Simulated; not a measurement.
**Single-point calculation of BaTe**

System: BaTe (Fm-3m, 2 atoms in the cell).
Method: DFT, PBEsol, plane waves, PAW, no spin polarisation.

The structure derives from an entry of the Crystallography Open Database. The geometry comes from this level: r2SCAN. It belongs to a series of runs on one base structure; here: scf.occupations = cold 0.05.

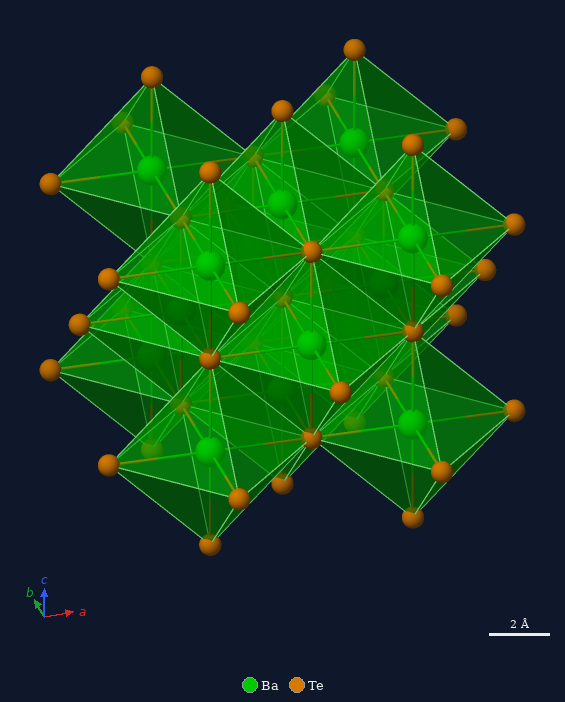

Figure 1. The structure (polyhedral view of the cell 4 times as large as that of the calculation, set on its symmetry axes, seen at an oblique angle; polyhedra are completed across the faces of the cell). An atom can appear more than once, as a periodic image.

Results in brief

```tsv
quantity	value
outcome	converged
space group (tolerance 0.01 Å)	Fm-3m (225)
electrons treated	26
free energy	−12767.6784 eV
Fermi energy	6.808 eV
gap on the k-point mesh	1.56 eV
pressure	−1.46 GPa
largest force (length of the vector)	under 0.001 eV/Å
hardware	4 threads of Arm Neoverse N1, 112 GiB of memory available, shared host
wall time	0.76 s (CPU time 2.2 s)
peak memory	0.35 GiB
```

Remarks

Settings chosen away from the usual ones: scf.occupations = cold 0.05.

Input
```yaml
crystal:
  lattice:
    - [0.0, 3.532379313, 3.532379313]
    - [3.532379313, 0.0, 3.532379313]
    - [3.532379313, 3.532379313, 0.0]
  atoms:
    - { symbol: Ba, position: [0.0, 0.0, 0.0] }
    - { symbol: Te, position: [0.5, 0.5, 0.5] }
kpoints:
  mp_grid: { grid: [4, 4, 4] }
hamiltonian:
  xc: pbesol
scf:
  occupations: { method: cold, width: 0.05 }
  n_extra_bands: 4
output:
  forces: true
  stress: true
  eigenvalues: true
```

Launched with:
```bash
dft run input.yaml --threads 4 --pin off --max-ram 3686MiB --backend cpu --events-out ev --progress --plain --runs-dir out
```

The program's output
```
scf.n_extra_bands = 4 over 13 filled bands (N_el = 26.0): the run solves 17 bands
Engine: dft, aarch64-unknown-linux-gnu
Pseudopotentials: kind: paw
Pseudopotential: Ba, paw, valence charge 10, recommended cutoff 420 eV (normal), Ba.paw
Pseudopotential: Te, paw, valence charge 16, recommended cutoff 420 eV (normal), Te.paw
Functional definition: PBEsol
  exchange = pbesol_x
  correlation = pbesol_c
Crystal: 2 atoms, lattice volume = 88.152 Å³
Basis set: ecut = 420 eV, 1759 PW (Γ), exchange–correlation on 72×72×72 points (8 copies of the dense FFT grid, shifted against one another)
Bands: 17, of which v1, the nominal top of the filled ones, is band 13 counted from 1 (12 counted from 0)
Symmetry: 48 space group operations
Space group: Fm-3m (ITA 225), of the structure as read, at distance tolerance 4.5e-5 Å
k-points: 8 of 64
Non-local potential: Ba, projectors of the file, l = 0: 3, l = 1: 2, l = 2: 2, l = 3: 2
Non-local potential: Te, projectors of the file, l = 0: 2, l = 1: 2, l = 2: 2, l = 3: 2
PAW form: soft (Blöchl's): semilocal exchange-correlation on the pseudo side does not see the compensation charge
PAW frozen core: Ba, regenerated for the run's functional, and the local potential with it (the file was generated under x = pbe(κ = 0.804, μ = 0.2195149727645171), c = pbe(β = 0.06672455060314922))
PAW frozen core: Te, regenerated for the run's functional, and the local potential with it (the file was generated under x = pbe(κ = 0.804, μ = 0.2195149727645171), c = pbe(β = 0.06672455060314922))
PAW one-centre angular grid: Ba, 194 points (default); XC on 64 Gauss nodes
PAW one-centre angular grid: Te, 590 points (default); XC on 64 Gauss nodes
Initial density: superposition of atomic densities (neutral atoms: chi_scale 0, normalization atom), corrected by the library's trained network
Initial wavefunctions: pseudopotential atomic-orbital guess
Functional: x = pbesol(κ = 0.804, μ = 0.12345679012345678), c = pbesol(β = 0.046)
SCF iter   1: F=—  HF=-12767.680432 eV  |F-HF|=—  |Δ(HF+E_count)|=         —  Δρ=1.88e-3  dr2=6.02e-3  ethr=1.77e-3  ⟨swp⟩=9.6  Hψ=876  notcnv=0
preconditioner: auto → none  [insulator: Δε(μ)=1.516 eV  Ē_g=11.116 eV  σ=0.050 eV  W_gap=1.00  n_scr=14 (ndim 8)  ℏωp=14.8 eV  f_vac=0.013  D(μ)=-0.00/eV (n_scr^D=0)  ε∞_Penn≈2.8]
SCF iter   2: F=—  HF=-12767.678281 eV  |F-HF|=—  |Δ(HF+E_count)|=   2.15e-3  S|Δr|=    0.00e0  Δρ=7.12e-4  dr2=2.94e-4  ethr=2.32e-5  ⟨swp⟩=2.9  Hψ=325  notcnv=0
SCF iter   3: F=—  HF=-12767.678332 eV  |F-HF|=—  |Δ(HF+E_count)|=   5.14e-5  S|Δr|=    0.00e0  Δρ=3.57e-4  dr2=7.21e-5  ethr=1.13e-6  ⟨swp⟩=2.1  Hψ=169  notcnv=0
SCF iter   4: F=—  HF=-12767.678364 eV  |F-HF|=—  |Δ(HF+E_count)|=   3.16e-5  S|Δr|=    0.00e0  Δρ=2.32e-5  dr2=5.58e-7  ethr=2.77e-7  ⟨swp⟩=2.0  Hψ=162  notcnv=0
SCF iter   5: F=-12767.678364 eV  HF=-12767.678364 eV  |F-HF|=7.23e-9  |Δ(HF+E_count)|=   3.71e-8  S|Δr|=    0.00e0  Δρ=3.78e-6  dr2=6.36e-9  ethr=3.85e-10  ⟨swp⟩=7.1  Hψ=757  notcnv=0
SCF 1 converged in 5 iterations: F = -12767.678364 eV  dr2 = 6.36e-9
  greatest PAW one-centre occupation: 0.998 electrons in one spin orbital (limit 2), on the Te atom at site 1 (counted from 0), in its partial waves of l = 2
SCF converged after 5 iterations
Stability not checked: this state was not tested for a lower state beside it, because cold or Methfessel-Paxton smearing, or corrected tetrahedra, fill the levels in a way that the test cannot read (fill_not_monotonic; see scf.lower_state_search)
Free energy (F): -12767.678364 eV
Harris-Foulkes:  -12767.678364 eV  (|F-HF|=7.23e-9)
Internal energy: -12767.678364 eV  (E = F + TS)
E sigma→0 (E₀):  -12767.678364 eV
Fermi energy:    6.807602 eV
Step filling:    the computed levels leave a gap of 1.5643 eV = 31.3 smearing widths at the electron count; against every level under it full and every level over it empty, smearing changes F+E_penalty+E_count by +2.34e-111 meV and its σ→0 estimate by -4.70e-107 meV
--- Per-component energies (eV) ---
  E_band       = -343.886424
  E_kinetic    = 349.139479
  E_local      = -1880.788182  (includes V_loc(G=0)·N_el)
  E_nonlocal   = -249.284944
  E_hartree    = 1047.744361
  E_xc         = -290.441178
  E_vxc        = -240.056783  (∫ρ·V_xc dr)
  E_paw        = -9725.777194  (= ΣΔE_a)
  E_vpaw       = -418.383472  (= ΣTr[D̂ρ^β])
  E_aug_tail   = -0.000185  (compensation charges beyond the density's cutoff)
  E_ewald      = -2018.796770
  E_core_change = 0.526248  (= ΣΔE_core)
  E_smearing   = 0.000000  (= −TS)
  E_closure    = 0.000000  (closes the sum)
  Σ components = -12767.678364   (vs F -12767.678364, Δ=0.00e0)
--- Forces (eV/Å), atoms counted from 1 ---
  atom   1  Ba    -0.00000000     0.00000000    -0.00000000
  atom   2  Te     0.00000000    -0.00000000    -0.00000000
  max |Σ_I F_I| component: 4.22e-29 eV/Å
--- Stress (GPa, compression-positive) ---
       -1.458785       0.000000      -0.000000
       -0.000000      -1.458785      -0.000000
       -0.000000       0.000000      -1.458785
  P = ⅓ Tr σ = -1.4588 GPa (-14.588 kbar)
--- Band table (eV; the first three rows and the last of 8) ---
  k-point 0: bands = ["-28.8565", "-28.8565", "-28.8480", "-28.8480", "-28.8480", "-20.9758", "-6.1046", "-6.1046", "-6.1046", "-3.4820", "5.9902", "5.9902", "5.9902", "8.7004", "8.9477", "8.9477", "8.9477"]
  k-point 1: bands = ["-28.8565", "-28.8565", "-28.8480", "-28.8479", "-28.8479", "-20.9700", "-6.3130", "-6.1100", "-6.1100", "-3.1371", "4.6762", "5.3849", "5.3849", "9.0476", "9.6241", "9.6241", "10.6239"]
  k-point 2: bands = ["-28.8565", "-28.8565", "-28.8479", "-28.8479", "-28.8479", "-20.9643", "-6.4881", "-6.1152", "-6.1152", "-2.8103", "3.8472", "4.9626", "4.9626", "9.9834", "10.6964", "10.8600", "10.8600"]
  k-point 7: bands = ["-28.8566", "-28.8564", "-28.8479", "-28.8479", "-28.8478", "-20.9601", "-6.2416", "-6.2391", "-6.2391", "-3.1003", "4.7903", "5.0949", "5.0949", "9.4447", "9.4447", "10.7382", "11.0389"]
```

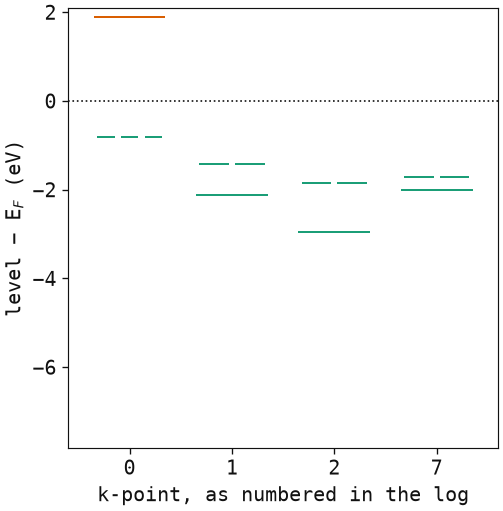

Figure 2. Kohn–Sham levels near the Fermi level (dotted) at the few k-points that the log prints; levels within 0.02 eV of each other stand side by side. Among these points the highest filled and lowest empty levels are 2.71 eV apart; the gap on the full mesh, 1.56 eV, has an edge at a point that isn't printed.
